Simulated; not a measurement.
# Monolayer LaI₂ as photoemission might map it

A single sheet of LaI₂, cut from the crystal (space group I4/mmm), with relaxed atoms (a = 3.827 Å in the plane). On the left, the states along lines of the zone; on the right, cuts at fixed wave vector, each scaled to its own maximum. Computed with LDA+U (a plane-wave cutoff of 420 eV and 8 × 8 × 1 k-points). Zero is the Fermi level.

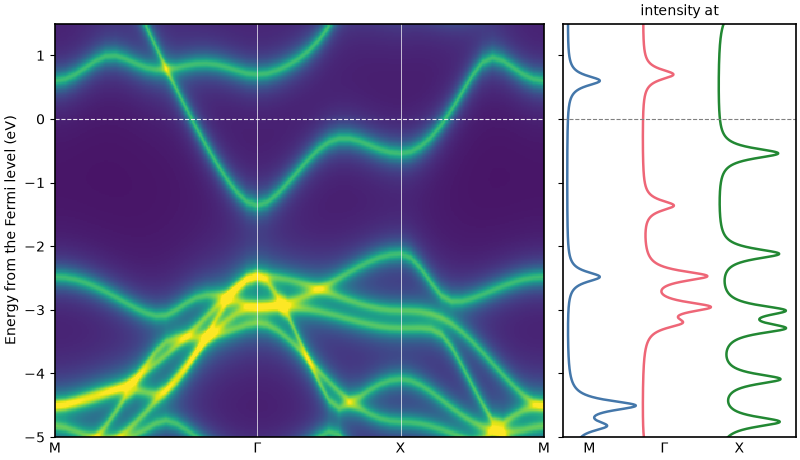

Bands cross the Fermi level on this path, so the sheet is a metal in this calculation. Read downwards, the filled peaks at X begin at −0.54 and −2.12 eV.

For this picture levels are drawn 200 meV wide (full width at half height), and joined by number between the computed points, so a crossing can look like a narrow gap; bright means much weight. No photoemission matrix elements are included. Photoemission itself sees only the part below zero. Whether LaI₂ takes this crystal structure at room conditions isn't tested here. Spin–orbit coupling is left out; with I it would split and shift some states.

Run time: 18 s on 4 threads of Arm Neoverse V2, shared host (SCF, states at listed k-points, fields at the nuclei and DOS, LDA+U, spin-polarised, LaI2, 3 atoms, k-mesh 8×8×1, cutoff 420 eV).
